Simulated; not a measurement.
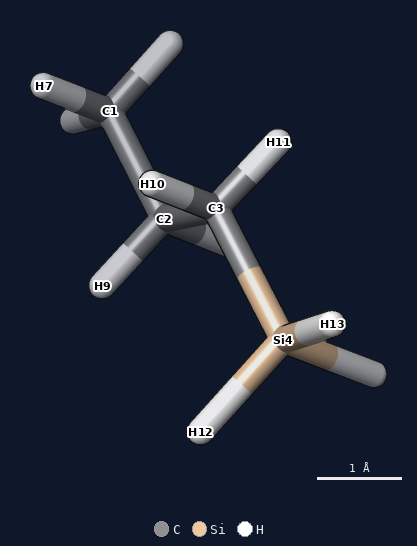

*The structure as given in the input (stick view, seen at a tilt; atoms are numbered from 1 in the order of the input).*

**Run report: C$_{3}$H$_{10}$Si, molecular dynamics (part 1 of 2)**

- system: C$_{3}$H$_{10}$Si, SMILES CCC[SiH3]
- method: RKS r2SCAN-d3bj/def2-SVP

The geometry comes from this level: PBE0-D4/def2-TZVP. Figures and captions count atoms from 1; the log counts them from 0 in places.

### The input
```yaml
crystal:
  periodic: [false, false, false]
  atoms:
    - {symbol: C, position_ang: [-0.815569, 1.892806, -0.224445]}
    - {symbol: C, position_ang: [-0.689324, 0.432302, 0.176494]}
    - {symbol: C, position_ang: [0.645708, -0.184053, -0.233567]}
    - {symbol: Si, position_ang: [0.828823, -1.986936, 0.250554]}
    - {symbol: H, position_ang: [-0.726661, 2.010487, -1.308005]}
    - {symbol: H, position_ang: [-1.778422, 2.310848, 0.079326]}
    - {symbol: H, position_ang: [-0.028564, 2.495162, 0.237770]}
    - {symbol: H, position_ang: [-1.509297, -0.140539, -0.270945]}
    - {symbol: H, position_ang: [-0.817109, 0.339851, 1.260855]}
    - {symbol: H, position_ang: [1.473508, 0.378493, 0.214453]}
    - {symbol: H, position_ang: [0.779984, -0.103546, -1.318883]}
    - {symbol: H, position_ang: [0.715817, -2.143320, 1.727362]}
    - {symbol: H, position_ang: [2.149088, -2.523449, -0.179216]}
    - {symbol: H, position_ang: [-0.240880, -2.807207, -0.382753]}
basis:
  gaussian: {orbitals: def2-SVP}
hamiltonian: {xc: {name: r2SCAN}, dispersion: d3bj}
md: {timestep: 0.5 fs, n_steps: 50, ensemble: nvt_nose_hoover, temperature: 500, initial_velocities: maxwell_boltzmann, seed: 564}
```

Command:
```bash
dft run in.yaml --threads 4 --pin off --events-out ev --progress --plain --max-ram 10444MiB
```

### What the program printed
```
Warning: the engine holds no damping parameters fitted to this dispersion correction and functional, so the run takes those fitted to r2scan beside the three-body term, which d3bj leaves out (hamiltonian.dispersion, under Limitations)
Functional definition: r2SCAN
  name "r2SCAN"
  cite "Furness, Kaplan, Ning, Perdew & Sun, J. Phys. Chem. Lett. 11, 8208 (2020) doi:10.1021/acs.jpclett.0c02405"
  cite "Furness, Kaplan, Ning, Perdew & Sun, J. Phys. Chem. Lett. 11, 9248 (2020) doi:10.1021/acs.jpclett.0c03077"
  parent r2scan
  parameter k0 = 0.174
  parameter k1 = 0.065
  parameter a1 = 4.9479
  exchange = r2scan_x(k0 = k0, k1 = k1, a1 = a1)
  correlation = r2scan_c
1250 factors; their error is unknown
mean field evaluation 1: about -11134.9924 eV, gradient 5.9e1 eV
mean field evaluation 2: about -11125.0511 eV, gradient 8.4e1 eV
mean field evaluation 4: about -11144.1610 eV, gradient 3.2e0 eV
mean field evaluation 8: about -11144.1874 eV, gradient 6.2e-2 eV
mean field evaluation 16: about -11144.1143 eV, gradient 5.0e-5 eV
mean field -11144.11432008 eV, -409.5386475108 hartree, gradient 8.0e-6 eV, S^2 0.000000; 0 other end points of the search recorded, 0 dependent functions left out
the calculation of the forces begins
reference -11144.11433139 eV, -409.5386479267 hartree; 21, 21 occupied and 89, 89 virtual orbitals, 1250 factors
md step     0: t =     0.00 fs  T =   500.0 K  F+E_penalty+E_count = -11144.19208765 eV  E_kin = 0.775560 eV  conserved = -11143.41652766 eV  (27 SCF iters)
these checks for a lower state are left out or cut short: starts, cluster_reference, orbital_swaps, neighbouring_geometries, increment
1250 factors; their error is unknown
mean field -11144.08887632 eV, -409.5377124699 hartree, gradient 1.3e-5 eV, S^2 0.000000; 0 other end points of the search recorded, 0 dependent functions left out
the calculation of the forces begins
reference -11144.08888760 eV, -409.5377128847 hartree; 21, 21 occupied and 89, 89 virtual orbitals, 1250 factors
md step     1: t =     0.50 fs  T =   483.9 K  F+E_penalty+E_count = -11144.16667251 eV  E_kin = 0.750588 eV  conserved = -11143.41608425 eV  (29 SCF iters)
[... from here on the SCF iterations and repeated set-up lines of each step are left out, up to the last step ...]
md step     2: t =     1.00 fs  T =   454.9 K  F+E_penalty+E_count = -11144.12099388 eV  E_kin = 0.705635 eV  conserved = -11143.41536062 eV  (29 SCF iters)
md step     3: t =     1.50 fs  T =   420.2 K  F+E_penalty+E_count = -11144.06638468 eV  E_kin = 0.651788 eV  conserved = -11143.41460243 eV  (29 SCF iters)
md step     4: t =     2.00 fs  T =   387.2 K  F+E_penalty+E_count = -11144.01462079 eV  E_kin = 0.600551 eV  conserved = -11143.41408499 eV  (29 SCF iters)
md step     5: t =     2.50 fs  T =   360.9 K  F+E_penalty+E_count = -11143.97375300 eV  E_kin = 0.559812 eV  conserved = -11143.41397111 eV  (29 SCF iters)
md step     6: t =     3.00 fs  T =   342.6 K  F+E_penalty+E_count = -11143.94564293 eV  E_kin = 0.531469 eV  conserved = -11143.41422559 eV  (29 SCF iters)
md step     7: t =     3.50 fs  T =   330.0 K  F+E_penalty+E_count = -11143.92644963 eV  E_kin = 0.511876 eV  conserved = -11143.41465339 eV  (29 SCF iters)
md step     8: t =     4.00 fs  T =   318.9 K  F+E_penalty+E_count = -11143.90954530 eV  E_kin = 0.494641 eV  conserved = -11143.41502111 eV  (29 SCF iters)
md step     9: t =     4.50 fs  T =   305.6 K  F+E_penalty+E_count = -11143.88906741 eV  E_kin = 0.474053 eV  conserved = -11143.41517417 eV  (30 SCF iters)
md step    10: t =     5.00 fs  T =   288.5 K  F+E_penalty+E_count = -11143.86236905 eV  E_kin = 0.447502 eV  conserved = -11143.41507803 eV  (29 SCF iters)
md step    11: t =     5.50 fs  T =   268.3 K  F+E_penalty+E_count = -11143.83066361 eV  E_kin = 0.416136 eV  conserved = -11143.41479436 eV  (29 SCF iters)
md step    12: t =     6.00 fs  T =   247.6 K  F+E_penalty+E_count = -11143.79815815 eV  E_kin = 0.384057 eV  conserved = -11143.41443038 eV  (29 SCF iters)
md step    13: t =     6.50 fs  T =   230.0 K  F+E_penalty+E_count = -11143.77041473 eV  E_kin = 0.356714 eV  conserved = -11143.41409584 eV  (29 SCF iters)
md step    14: t =     7.00 fs  T =   218.7 K  F+E_penalty+E_count = -11143.75261884 eV  E_kin = 0.339208 eV  conserved = -11143.41387825 eV  (30 SCF iters)
md step    15: t =     7.50 fs  T =   215.9 K  F+E_penalty+E_count = -11143.74817781 eV  E_kin = 0.334896 eV  conserved = -11143.41382830 eV  (29 SCF iters)
md step    16: t =     8.00 fs  T =   222.1 K  F+E_penalty+E_count = -11143.75785585 eV  E_kin = 0.344527 eV  conserved = -11143.41396422 eV  (29 SCF iters)
md step    17: t =     8.50 fs  T =   235.9 K  F+E_penalty+E_count = -11143.77947902 eV  E_kin = 0.365951 eV  conserved = -11143.41426706 eV  (29 SCF iters)
md step    18: t =     9.00 fs  T =   254.3 K  F+E_penalty+E_count = -11143.80823713 eV  E_kin = 0.394413 eV  conserved = -11143.41468416 eV  (29 SCF iters)
md step    19: t =     9.50 fs  T =   273.0 K  F+E_penalty+E_count = -11143.83755956 eV  E_kin = 0.423432 eV  conserved = -11143.41512712 eV  (30 SCF iters)
md step    20: t =    10.00 fs  T =   287.7 K  F+E_penalty+E_count = -11143.86053138 eV  E_kin = 0.446207 eV  conserved = -11143.41548265 eV  (30 SCF iters)
md step    21: t =    10.50 fs  T =   294.9 K  F+E_penalty+E_count = -11143.87167079 eV  E_kin = 0.457366 eV  conserved = -11143.41563785 eV  (30 SCF iters)
md step    22: t =    11.00 fs  T =   293.1 K  F+E_penalty+E_count = -11143.86866840 eV  E_kin = 0.454667 eV  conserved = -11143.41551962 eV  (30 SCF iters)
md step    23: t =    11.50 fs  T =   283.7 K  F+E_penalty+E_count = -11143.85345136 eV  E_kin = 0.440017 eV  conserved = -11143.41514417 eV  (29 SCF iters)
md step    24: t =    12.00 fs  T =   270.2 K  F+E_penalty+E_count = -11143.83186086 eV  E_kin = 0.419123 eV  conserved = -11143.41464112 eV  (29 SCF iters)
md step    25: t =    12.50 fs  T =   257.6 K  F+E_penalty+E_count = -11143.81161900 eV  E_kin = 0.399495 eV  conserved = -11143.41422111 eV  (29 SCF iters)
md step    26: t =    13.00 fs  T =   249.7 K  F+E_penalty+E_count = -11143.79912185 eV  E_kin = 0.387335 eV  conserved = -11143.41408033 eV  (29 SCF iters)
md step    27: t =    13.50 fs  T =   248.0 K  F+E_penalty+E_count = -11143.79650936 eV  E_kin = 0.384718 eV  conserved = -11143.41428676 eV  (30 SCF iters)
md step    28: t =    14.00 fs  T =   250.5 K  F+E_penalty+E_count = -11143.80064238 eV  E_kin = 0.388612 eV  conserved = -11143.41473802 eV  (30 SCF iters)
md step    29: t =    14.50 fs  T =   252.9 K  F+E_penalty+E_count = -11143.80462434 eV  E_kin = 0.392337 eV  conserved = -11143.41521900 eV  (30 SCF iters)
md step    30: t =    15.00 fs  T =   250.6 K  F+E_penalty+E_count = -11143.80102956 eV  E_kin = 0.388676 eV  conserved = -11143.41551882 eV  (29 SCF iters)
md step    31: t =    15.50 fs  T =   240.5 K  F+E_penalty+E_count = -11143.78513453 eV  E_kin = 0.373016 eV  conserved = -11143.41552157 eV  (29 SCF iters)
md step    32: t =    16.00 fs  T =   222.5 K  F+E_penalty+E_count = -11143.75675347 eV  E_kin = 0.345157 eV  conserved = -11143.41523341 eV  (29 SCF iters)
md step    33: t =    16.50 fs  T =   199.4 K  F+E_penalty+E_count = -11143.72023134 eV  E_kin = 0.309339 eV  conserved = -11143.41475156 eV  (29 SCF iters)
md step    34: t =    17.00 fs  T =   175.9 K  F+E_penalty+E_count = -11143.68300199 eV  E_kin = 0.272855 eV  conserved = -11143.41421308 eV  (30 SCF iters)
md step    35: t =    17.50 fs  T =   157.3 K  F+E_penalty+E_count = -11143.65346241 eV  E_kin = 0.243967 eV  conserved = -11143.41375302 eV  (31 SCF iters)
md step    36: t =    18.00 fs  T =   148.2 K  F+E_penalty+E_count = -11143.63884233 eV  E_kin = 0.229809 eV  conserved = -11143.41347521 eV  (31 SCF iters)
md step    37: t =    18.50 fs  T =   151.3 K  F+E_penalty+E_count = -11143.64353672 eV  E_kin = 0.234730 eV  conserved = -11143.41343806 eV  (29 SCF iters)
md step    38: t =    19.00 fs  T =   167.2 K  F+E_penalty+E_count = -11143.66814988 eV  E_kin = 0.259340 eV  conserved = -11143.41365074 eV  (29 SCF iters)
md step    39: t =    19.50 fs  T =   193.6 K  F+E_penalty+E_count = -11143.70933780 eV  E_kin = 0.300352 eV  conserved = -11143.41407358 eV  (30 SCF iters)
md step    40: t =    20.00 fs  T =   226.4 K  F+E_penalty+E_count = -11143.76043468 eV  E_kin = 0.351196 eV  conserved = -11143.41462471 eV  (29 SCF iters)
md step    41: t =    20.50 fs  T =   260.0 K  F+E_penalty+E_count = -11143.81276587 eV  E_kin = 0.403318 eV  conserved = -11143.41518980 eV  (29 SCF iters)
md step    42: t =    21.00 fs  T =   288.8 K  F+E_penalty+E_count = -11143.85747814 eV  E_kin = 0.447994 eV  conserved = -11143.41563829 eV  (29 SCF iters)
md step    43: t =    21.50 fs  T =   308.4 K  F+E_penalty+E_count = -11143.88760192 eV  E_kin = 0.478363 eV  conserved = -11143.41585181 eV  (29 SCF iters)
md step    44: t =    22.00 fs  T =   316.7 K  F+E_penalty+E_count = -11143.89988384 eV  E_kin = 0.491221 eV  conserved = -11143.41576466 eV  (30 SCF iters)
md step    45: t =    22.50 fs  T =   314.6 K  F+E_penalty+E_count = -11143.89575789 eV  E_kin = 0.487958 eV  conserved = -11143.41540557 eV  (29 SCF iters)
md step    46: t =    23.00 fs  T =   305.6 K  F+E_penalty+E_count = -11143.88084642 eV  E_kin = 0.474048 eV  conserved = -11143.41490867 eV  (29 SCF iters)
md step    47: t =    23.50 fs  T =   294.6 K  F+E_penalty+E_count = -11143.86284780 eV  E_kin = 0.456982 eV  conserved = -11143.41447446 eV  (29 SCF iters)
md step    48: t =    24.00 fs  T =   285.8 K  F+E_penalty+E_count = -11143.84847819 eV  E_kin = 0.443303 eV  conserved = -11143.41427481 eV  (29 SCF iters)
md step    49: t =    24.50 fs  T =   281.2 K  F+E_penalty+E_count = -11143.84087799 eV  E_kin = 0.436109 eV  conserved = -11143.41435860 eV  (29 SCF iters)
these checks for a lower state are left out or cut short: starts, cluster_reference, orbital_swaps, neighbouring_geometries, increment
1250 factors; their error is unknown
mean field -11143.76099741 eV, -409.5256631424 hartree, gradient 1.6e-5 eV, S^2 0.000000; 0 other end points of the search recorded, 0 dependent functions left out
the calculation of the forces begins
reference -11143.76100860 eV, -409.5256635537 hartree; 21, 21 occupied and 89, 89 virtual orbitals, 1250 factors
1250 factors; their error is unknown
mean field evaluation 416: about -11143.8342 eV, gradient 1.7e-1 eV
mean field -11143.76099741 eV, -409.5256631424 hartree, gradient 2.4e-5 eV, S^2 0.000000; 1 other end points of the search recorded, 0 dependent functions left out
the calculation of the forces begins
reference -11143.76100860 eV, -409.5256635537 hartree; 21, 21 occupied and 89, 89 virtual orbitals, 1250 factors
md step    50: t =    25.00 fs  T =   280.0 K  F+E_penalty+E_count = -11143.83884443 eV  E_kin = 0.434297 eV  conserved = -11143.41463148 eV  (28 SCF iters)
```

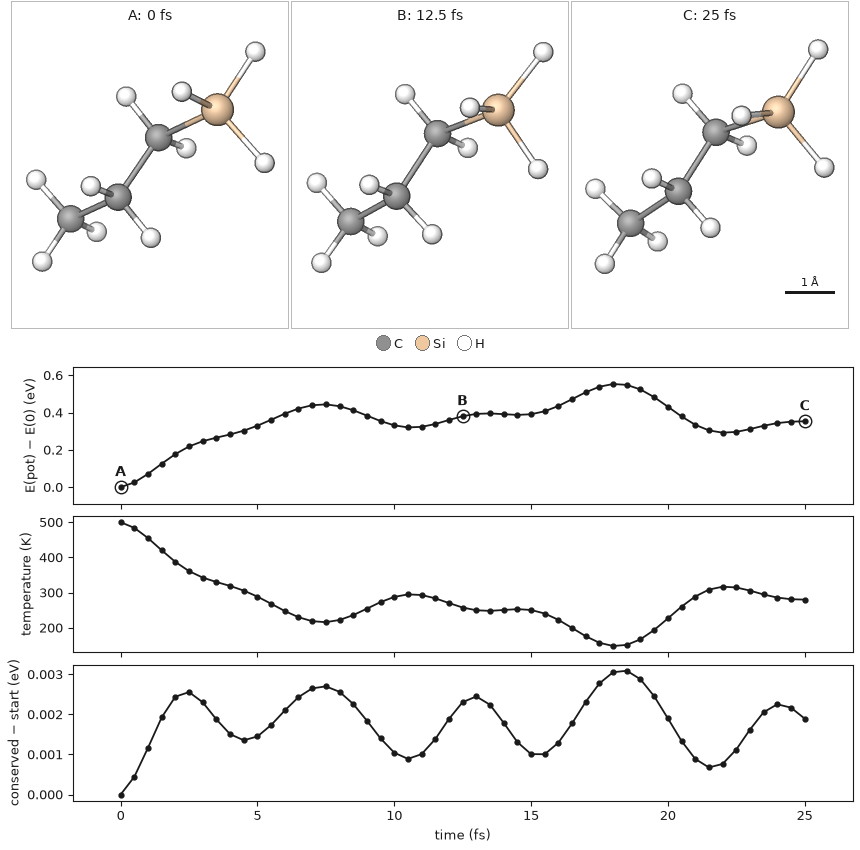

*Frames of the molecular dynamics (ball-and-stick, seen at a tilt) above the curves, on which the letters mark them.*

The trajectory kept here has 51 frames over 25 fs. The temperature starts at 500 K, ranges from 148 to 500 K and averages 243 K over the second half. The potential energy ends 0.353 eV above its first value. The conserved quantity stays within 0.0031 eV. After an unweighted best fit of the last frame on the first, the root-mean-square displacement is 0.26 Å, and H12 has moved furthest (0.43 Å).

```
Total energy: -11143.83885562 eV, -409.5285243788 hartree
Atom 0 at    -0.920864     1.888138    -0.238740 Å, force     0.388966    -1.556607     0.702286 eV/Å
Atom 1 at    -0.563047     0.421994     0.199079 Å, force    -0.946612     1.198556     0.394337 eV/Å
Atom 2 at     0.756517    -0.125008    -0.232326 Å, force     0.818516    -0.682755    -0.274738 eV/Å
Atom 3 at     0.791188    -2.002809     0.247563 Å, force     0.153127     0.704805     0.786316 eV/Å
Atom 4 at    -0.986919     1.947788    -1.306452 Å, force    -0.228152    -0.000356    -1.136890 eV/Å
Atom 5 at    -1.881436     2.167966     0.191969 Å, force    -0.286740     0.220782     0.117007 eV/Å
Atom 6 at    -0.162553     2.620725     0.041801 Å, force     0.283232     0.090770     0.399330 eV/Å
Atom 7 at    -1.378077    -0.275525    -0.021452 Å, force    -0.366862    -0.049036    -0.814031 eV/Å
Atom 8 at    -0.618360     0.340517     1.275311 Å, force     0.189028     0.454389     1.068728 eV/Å
Atom 9 at     1.583146     0.541958     0.088438 Å, force    -0.020086    -0.387323     0.137378 eV/Å
Atom 10 at     0.793662    -0.137986    -1.325992 Å, force     0.179649     0.049061    -0.483360 eV/Å
Atom 11 at     0.260903    -2.128887     1.709985 Å, force     0.404840    -0.058780    -0.926337 eV/Å
Atom 12 at     2.083277    -2.781835     0.070402 Å, force    -0.289582     0.362658     0.116767 eV/Å
Atom 13 at    -0.197970    -2.560799    -0.694288 Å, force    -0.279324    -0.346163    -0.086794 eV/Å
Dipole moment:     0.003996     0.140005    -0.043714 e Å
```

### Trajectory as extended XYZ (Å, eV, eV/Å), 15 of the 51 frames kept, from step=0 to step=50
```
14
Properties=species:S:1:pos:R:3:forces:R:3 step=0 time_fs=0.0 energy=-11144.19209 temperature=500.0
C    -0.8156    1.8928   -0.2244   -0.0112  -0.1469   0.0510
C    -0.6893    0.4323    0.1765    0.1270   0.1450  -0.1028
C     0.6457   -0.1841   -0.2336   -0.1401  -0.1215   0.1015
Si    0.8288   -1.9869    0.2506    0.0401  -0.0841   0.0083
H    -0.7267    2.0105   -1.3080    0.0242   0.0449  -0.3021
H    -1.7784    2.3108    0.0793   -0.2636   0.1287   0.0787
H    -0.0286    2.4952    0.2378    0.2165   0.1784   0.1234
H    -1.5093   -0.1405   -0.2709   -0.2517  -0.1723  -0.1186
H    -0.8171    0.3399    1.2609   -0.0529  -0.0343   0.3211
H     1.4735    0.3785    0.2145    0.2479   0.1661   0.1145
H     0.7800   -0.1035   -1.3189    0.0543   0.0317  -0.3134
H     0.7158   -2.1433    1.7274   -0.0108  -0.0140   0.1301
H     2.1491   -2.5234   -0.1792    0.1151  -0.0495  -0.0366
H    -0.2409   -2.8072   -0.3828   -0.0947  -0.0722  -0.0552
```

Time and hardware: the run behind this (14 atoms in its input) took 1.7 min of wall time on 4 threads of Arm Neoverse V1. The host was shared with other jobs. The program was a development build.
